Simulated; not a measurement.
# Mn2ZnAs2: geometry relaxation (part 1 of 2)

- system: Mn2ZnAs2 (P-3m1, 5 atoms in the cell)
- method: DFT PBE, scalar-relativistic, plane waves, PAW, spin-polarised

The structure derives from an entry of the Crystallography Open Database. Figures and captions count atoms from 1; the log counts them from 0 in places.

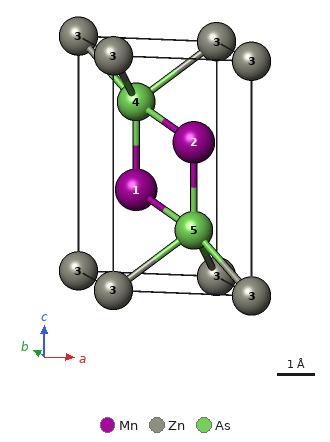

The structure as given in the input (ball-and-stick view of the cell of the calculation, seen slightly off an axis; atoms are numbered from 1 in the order of the input). An atom can appear more than once, as a periodic image. Near neighbours in the periodic cell (some may lie outside the picture): Mn has 4 As at 2.43 Å; Zn has 6 As at 2.76 Å; As has 4 Mn at 2.43 Å and 3 Zn at 2.76 Å.

### Results in brief

```tsv
quantity	value
outcome	converged
space group (tolerance 0.01 Å)	P-3m1 (164)
electrons treated	72
free energy	−20828.4883 eV
Fermi energy	12.045 eV
gap on the k-point mesh	none (metallic)
net moment of the cell	5.32 μB
integrated absolute moment	5.90 μB
pressure	−0.01 GPa
final volume	86.34 Å³
largest force (length of the vector) at the end	0.001 eV/Å
final cell	a = 3.923 Å, b = 3.923 Å, c = 6.478 Å, α = 90.00°, β = 90.00°, γ = 120.00°
hardware	1 thread of Arm Neoverse V1, 24 GiB of memory available, shared host
wall time	2.4 min
peak memory	0.83 GiB
```

The electronic state found may not be the lowest one. Warnings of the run: another magnetic order may lie lower.

### Input file
```yaml
crystal:
  lattice:
    - [3.9231851679, 0.0, 0.0]
    - [-1.9615925839, 3.3975780191, 0.0]
    - [0.0, 0.0, 6.4777815277]
  atoms:
    - { symbol: Mn, position: [0.3333333333, 0.6666666667, 0.3811690097], spin: 2.82 }
    - { symbol: Mn, position: [0.6666666667, 0.3333333333, 0.6188309903], spin: 2.82 }
    - { symbol: Zn, position: [0.0, 0.0, 0.0] }
    - { symbol: As, position: [0.3333333333, 0.6666666667, 0.7556778978] }
    - { symbol: As, position: [0.6666666667, 0.3333333333, 0.2443221022] }
basis:
  ecutwfc: 420
kpoints:
  mp_grid: { grid: [12, 12, 6] }
hamiltonian:
  xc: pbe
scf:
  occupations: { method: gaussian, width: 0.1 }
output:
  forces: true
  stress: true
  eigenvalues: true
  populations: true
  write_density: true
  write_potential: true
  elf: true
  volumetric_format: npy
magnetization:
  spin_polarized: true
relax:
  adjacent_minimum: "off"
  f_tol: 0.005
  max_steps: 80
  cell: { stress_tol: 0.05 }
```

Launch command:
```bash
dft run input.yaml --threads 1 --pin off --max-ram 2560MiB --backend cpu --events-out ev --progress --plain --runs-dir out
```

### What the program printed
```
Engine: dft, aarch64-unknown-linux-gnu
Pseudopotentials: kind: paw
Pseudopotential: Mn, paw, valence charge 15, recommended cutoff 420 eV (normal), Mn.paw
Pseudopotential: Zn, paw, valence charge 12, recommended cutoff 420 eV (normal), Zn.paw
Pseudopotential: As, paw, valence charge 15, recommended cutoff 420 eV (normal), As.paw
Functional definition: PBE
  parameter kappa = 0.804
  parameter beta = 0.06672455060314922
  exchange = pbe_x(kappa = kappa, mu = beta*pi^2/3)
  correlation = pbe_c(beta = beta)
Crystal: 5 atoms, lattice volume = 86.344 Å³
Basis set: ecut = 420 eV, 1713 PW (Γ), exchange–correlation on 54×54×90 points (8 copies of the dense FFT grid, shifted against one another)
Bands: 47, of which v1, the nominal top of the filled ones, is band 36 counted from 1 (35 counted from 0)
Symmetry: 12 space group operations
Space group: P-3m1 (ITA 164), of the structure as read, at distance tolerance 4.4e-5 Å
Magnetic group: BNS 164.85 (UNI 1315), of the structure as read, at distance tolerance 4.4e-5 Å
k-points: 100 of 864
Non-local potential: Mn, projectors of the file, l = 0: 3, l = 1: 2, l = 2: 3, l = 3: 1
Non-local potential: Zn, projectors of the file, l = 0: 2, l = 1: 2, l = 2: 3, l = 3: 1
Non-local potential: As, projectors of the file, l = 0: 2, l = 1: 2, l = 2: 3, l = 3: 1
PAW form: soft (Blöchl's): semilocal exchange-correlation on the pseudo side does not see the compensation charge
PAW one-centre angular grid: Mn, 590 points (default); XC on 64 Gauss nodes
PAW one-centre angular grid: Zn, 590 points (default); XC on 64 Gauss nodes
PAW one-centre angular grid: As, 590 points (default); XC on 64 Gauss nodes
Initial density: superposition of atomic densities (chi_scale 0.1, normalization cell)
Starting moments: Σ|m| = 5.64 μB on 2 of 5 sites
Initial wavefunctions: pseudopotential atomic-orbital guess
Functional: x = pbe(κ = 0.804, μ = 0.2195149727645171), c = pbe(β = 0.06672455060314922)
SCF iter   1: F=—  HF=-20827.528722 eV  |F-HF|=—  |Δ(HF+E_count)|=         —  Δρ=2.67e-2 (↑1.98e-2 ↓2.67e-2)  dr2=4.98e0  dr2_m=9.76e-2  M=5.218 μB ∫|m|=5.651 μB  β_m=0.30  ethr=3.10e-3  ⟨swp⟩=5.8  Hψ=31932  notcnv=0  defer=13
Mixer restart at iter 1: flushing history
preconditioner: auto → Kerker (q_TF=auto, 2.647 Å⁻¹)  [metal: Δε(μ)=0.002 eV  Ē_g=7.946 eV  σ=0.100 eV  W_gap=0.01  n_scr=22 (ndim 8)  ℏωp=24.0 eV  f_vac=0.000  D(μ)=4.79/eV (n_scr^D=36)]
spin=Collinear: Kerker preconditioning applied to the charge; magnetization (m = ρ↑ − ρ↓) channel mixes plain (no charge-response kernel on spin).
SCF iter   2: F=—  HF=-20827.783880 eV  |F-HF|=—  |Δ(HF+E_count)|=   2.55e-1  Δρ=2.04e-2 (↑1.73e-2 ↓2.04e-2)  dr2=4.00e0  dr2_m=6.05e-2  M=5.227 μB ∫|m|=5.706 μB  β_m=0.63  ethr=3.10e-3  ⟨swp⟩=2.0  Hψ=12573  notcnv=0  defer=735
SCF iter   3: F=—  HF=-20828.780212 eV  |F-HF|=—  |Δ(HF+E_count)|=   9.96e-1  Δρ=1.17e-2 (↑9.25e-3 ↓1.17e-2)  dr2=1.89e0  dr2_m=7.56e-3  M=5.148 μB ∫|m|=5.720 μB  β_m=0.78  ethr=3.10e-3  ⟨swp⟩=3.0  Hψ=13602  notcnv=0  defer=764
SCF iter   4: F=—  HF=-20828.220158 eV  |F-HF|=—  |Δ(HF+E_count)|=   5.60e-1  Δρ=1.10e-2 (↑1.10e-2 ↓7.04e-3)  dr2=1.44e-1  dr2_m=9.39e-3  M=5.114 μB ∫|m|=5.744 μB  β_m=0.79  ethr=2.63e-3  ⟨swp⟩=2.8  Hψ=16148  notcnv=0  defer=727
SCF iter   5: F=—  HF=-20828.489491 eV  |F-HF|=—  |Δ(HF+E_count)|=         —  Δρ=5.00e-3 (↑5.00e-3 ↓4.25e-3)  dr2=4.50e-2  dr2_m=6.93e-3  M=5.241 μB ∫|m|=5.836 μB  β_m=0.79  ethr=2.00e-4  ⟨swp⟩=2.8  Hψ=20169  notcnv=0  defer=736
Mixer restart at iter 5: flushing history
SCF iter   6: F=—  HF=-20828.509346 eV  |F-HF|=—  |Δ(HF+E_count)|=   1.99e-2  Δρ=6.30e-3 (↑6.30e-3 ↓5.55e-3)  dr2=8.74e-2  dr2_m=3.15e-4  M=5.234 μB ∫|m|=5.814 μB  β_m=0.60  ethr=6.25e-5  ⟨swp⟩=2.6  Hψ=17343  notcnv=0  defer=730
SCF iter   7: F=—  HF=-20828.484640 eV  |F-HF|=—  |Δ(HF+E_count)|=   2.47e-2  Δρ=2.51e-3 (↑1.10e-3 ↓2.51e-3)  dr2=5.98e-3  dr2_m=1.92e-3  M=5.278 μB ∫|m|=5.861 μB  β_m=0.72  ethr=6.25e-5  ⟨swp⟩=2.0  Hψ=14880  notcnv=0  defer=729
SCF iter   8: F=—  HF=-20828.488105 eV  |F-HF|=—  |Δ(HF+E_count)|=   3.46e-3  Δρ=1.17e-3 (↑1.17e-3 ↓4.93e-4)  dr2=5.80e-4  dr2_m=3.81e-4  M=5.333 μB ∫|m|=5.914 μB  β_m=0.90  ethr=8.30e-6  ⟨swp⟩=2.0  Hψ=14745  notcnv=0  defer=728
SCF iter   9: F=—  HF=-20828.488391 eV  |F-HF|=—  |Δ(HF+E_count)|=   2.86e-4  Δρ=2.22e-4 (↑2.22e-4 ↓1.88e-4)  dr2=1.31e-4  dr2_m=7.73e-7  M=5.321 μB ∫|m|=5.905 μB  β_m=0.77  ethr=8.05e-7  ⟨swp⟩=2.0  Hψ=16514  notcnv=0  defer=728
SCF iter  10: F=—  HF=-20828.488342 eV  |F-HF|=—  |Δ(HF+E_count)|=   4.95e-5  Δρ=2.39e-4 (↑2.39e-4 ↓8.97e-5)  dr2=1.05e-4  dr2_m=5.60e-6  M=5.326 μB ∫|m|=5.910 μB  β_m=0.74  ethr=1.82e-7  ⟨swp⟩=2.0  Hψ=16191  notcnv=0  defer=728
SCF iter  11: F=—  HF=-20828.488347 eV  |F-HF|=—  |Δ(HF+E_count)|=   5.17e-6  Δρ=8.11e-5 (↑8.11e-5 ↓6.16e-5)  dr2=2.96e-5  dr2_m=1.19e-7  M=5.325 μB ∫|m|=5.909 μB  β_m=0.77  ethr=1.47e-7  ⟨swp⟩=2.0  Hψ=10256  notcnv=0  defer=728
SCF iter  12: F=—  HF=-20828.488334 eV  |F-HF|=—  |Δ(HF+E_count)|=   1.32e-5  Δρ=3.78e-5 (↑3.78e-5 ↓2.29e-5)  dr2=4.33e-6  dr2_m=6.57e-8  M=5.325 μB ∫|m|=5.909 μB  β_m=0.72  ethr=4.11e-8  ⟨swp⟩=2.7  Hψ=14796  notcnv=0  defer=728
SCF iter  13: F=—  HF=-20828.488334 eV  |F-HF|=—  |Δ(HF+E_count)|=   2.57e-7  Δρ=7.14e-6 (↑7.09e-6 ↓7.14e-6)  dr2=2.23e-7  dr2_m=4.18e-9  M=5.324 μB ∫|m|=5.909 μB  β_m=0.86  ethr=6.01e-9  ⟨swp⟩=2.7  Hψ=16045  notcnv=0  defer=728
SCF iter  14: F=—  HF=-20828.488334 eV  |F-HF|=—  |Δ(HF+E_count)|=   1.58e-7  Δρ=2.92e-6 (↑2.48e-6 ↓2.92e-6)  dr2=2.75e-8  dr2_m=1.95e-9  M=5.324 μB ∫|m|=5.909 μB  β_m=0.93  ethr=3.09e-10  ⟨swp⟩=2.2  Hψ=12256  notcnv=0  defer=728
SCF iter  15: F=-20828.488334 eV  HF=-20828.488334 eV  |F-HF|=2.77e-8  |Δ(HF+E_count)|=   1.77e-8  Δρ=3.51e-6 (↑3.51e-6 ↓2.60e-6)  dr2=3.28e-8  dr2_m=2.58e-10  M=5.324 μB ∫|m|=5.909 μB  ethr=3.82e-11  ⟨swp⟩=11.6  Hψ=61474  notcnv=0
SCF 1 converged in 15 iterations: F = -20828.488334 eV  dr2 = 3.28e-8
  greatest PAW one-centre occupation: 1.001 electrons in one spin orbital (limit 2), on the Mn atom at site 1 (counted from 0), in its partial waves of l = 1
relax step   1: F+E_penalty+E_count = -20828.48833371 eV  Δ(F+E_penalty+E_count) = +0.000e0 eV  max|allowed force component| = 1.420e-3 eV/Å  Δτ_max = 0.0000 Å  P = -0.011 GPa  Ω = 86.344 Å³  (15 SCF iters, dr2 threshold 1.00e-7 eV, accepted)
Initial density: handed on by an earlier stage of this run
Starting moments: Σ|m| = 5.64 μB on 2 of 5 sites; this step starts from the density that it was given
Initial wavefunctions: pseudopotential atomic-orbital guess (no wavefunctions were taken with the density)
iter 1 solved again at ethr=9.18e-8 eV; its pass at ethr=3.10e-3 eV (dr2=6.61e-5 eV) is discarded
SCF iter   1: F=—  HF=-20828.488334 eV  |F-HF|=—  |Δ(HF+E_count)|=         —  Δρ=2.55e-6 (↑2.55e-6 ↓1.61e-6)  dr2=8.44e-9  dr2_m=7.83e-10  M=5.324 μB ∫|m|=5.909 μB  β_m=0.65  ethr=9.18e-8  ⟨swp⟩=3.0  Hψ=58485  notcnv=0
eigensolver tolerance schedule: the retry pair's looser diagonalisation over-reported the residual by 7832.60 of it (diagonalisation noise at 0.30 of the residual, at the tolerance the schedule requests for it); recorded, not acted on — ethr = c·dr2/N_el stays at c = 1.0e-1
preconditioner: auto → Kerker (q_TF=auto, 2.136 Å⁻¹)  [metal: Δε(μ)=0.000 eV  Ē_g=8.482 eV  σ=0.100 eV  W_gap=0.00  n_scr=22 (ndim 8)  ℏωp=24.0 eV  f_vac=0.003  D(μ)=3.55/eV (n_scr^D=34)]
spin=Collinear: Kerker preconditioning applied to the charge; magnetization (m = ρ↑ − ρ↓) channel mixes plain (no charge-response kernel on spin).
SCF iter   2: F=—  HF=-20828.488334 eV  |F-HF|=—  |Δ(HF+E_count)|=   2.11e-7  Δρ=8.74e-7 (↑8.74e-7 ↓7.39e-7)  dr2=1.77e-9  dr2_m=1.57e-10  M=5.324 μB ∫|m|=5.909 μB  β_m=0.42  ethr=1.17e-11  ⟨swp⟩=2.9  Hψ=19225  notcnv=0
SCF iter   3: F=—  HF=-20828.488334 eV  |F-HF|=—  |Δ(HF+E_count)|=  5.02e-10  Δρ=5.51e-7 (↑4.86e-7 ↓5.51e-7)  dr2=1.18e-9  dr2_m=4.62e-12  M=5.324 μB ∫|m|=5.909 μB  β_m=0.60  ethr=2.46e-12  ⟨swp⟩=2.0  Hψ=12546  notcnv=0
SCF iter   4: F=—  HF=-20828.488334 eV  |F-HF|=—  |Δ(HF+E_count)|=  4.80e-10  Δρ=2.22e-7 (↑2.09e-7 ↓2.22e-7)  dr2=2.34e-10  dr2_m=3.19e-12  M=5.324 μB ∫|m|=5.909 μB  β_m=0.65  ethr=1.64e-12  ⟨swp⟩=2.0  Hψ=12453  notcnv=0
SCF iter   5: F=—  HF=-20828.488334 eV  |F-HF|=—  |Δ(HF+E_count)|=  5.82e-11  Δρ=1.98e-7 (↑1.98e-7 ↓6.30e-8)  dr2=3.62e-11  dr2_m=6.50e-12  M=5.324 μB ∫|m|=5.909 μB  β_m=0.72  ethr=1.00e-12  ⟨swp⟩=2.0  Hψ=12113  notcnv=0
SCF iter   6: F=—  HF=-20828.488334 eV  |F-HF|=—  |Δ(HF+E_count)|=  2.18e-11  Δρ=1.20e-7 (↑6.70e-8 ↓1.20e-7)  dr2=5.75e-11  dr2_m=8.29e-13  M=5.324 μB ∫|m|=5.909 μB  β_m=0.81  ethr=1.00e-12  ⟨swp⟩=1.0  Hψ=9400  notcnv=0
SCF iter   7: F=-20828.488334 eV  HF=-20828.488334 eV  |F-HF|=2.91e-11  |Δ(HF+E_count)|=  7.28e-12  Δρ=7.13e-8 (↑5.68e-8 ↓7.13e-8)  dr2=2.56e-11  dr2_m=8.78e-14  M=5.324 μB ∫|m|=5.909 μB  ethr=1.00e-12  ⟨swp⟩=3.7  Hψ=34781  notcnv=0
SCF 2 converged in 7 iterations: F = -20828.488334 eV  dr2 = 2.56e-11
relax step   2: F+E_penalty+E_count = -20828.48833373 eV  Δ(F+E_penalty+E_count) = -2.566e-8 eV  max|allowed force component| = 1.443e-3 eV/Å  Δτ_max = 0.0000 Å  P = -0.011 GPa  Ω = 86.344 Å³  stress off target by 1.20e-2 GPa  SCF on the basis re-selected at this cell (its energy is not comparable with the rows above)  (7 SCF iters)
```

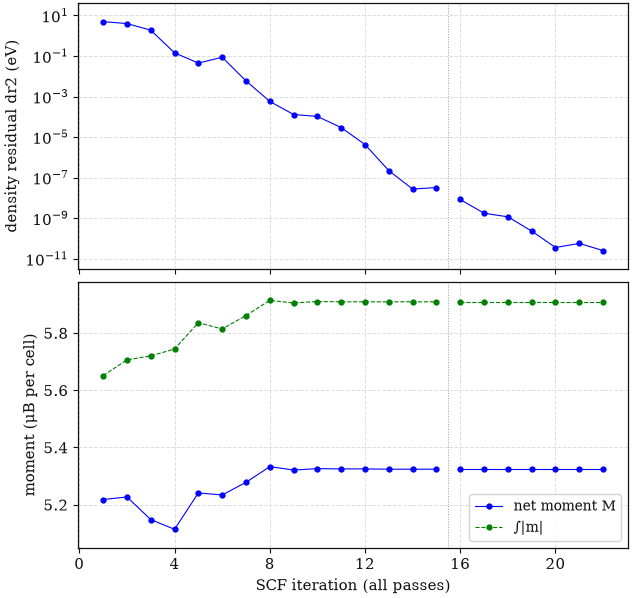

Convergence of the self-consistent field: density residual dr2 and magnetic moment against the SCF iteration. The dotted lines part the SCF passes of the relaxation: geometry steps, rejected trials and re-solves on a re-selected basis. The passes take 15 and 7 iterations. The net moment goes from 5.2 to 5.3 μB per cell.
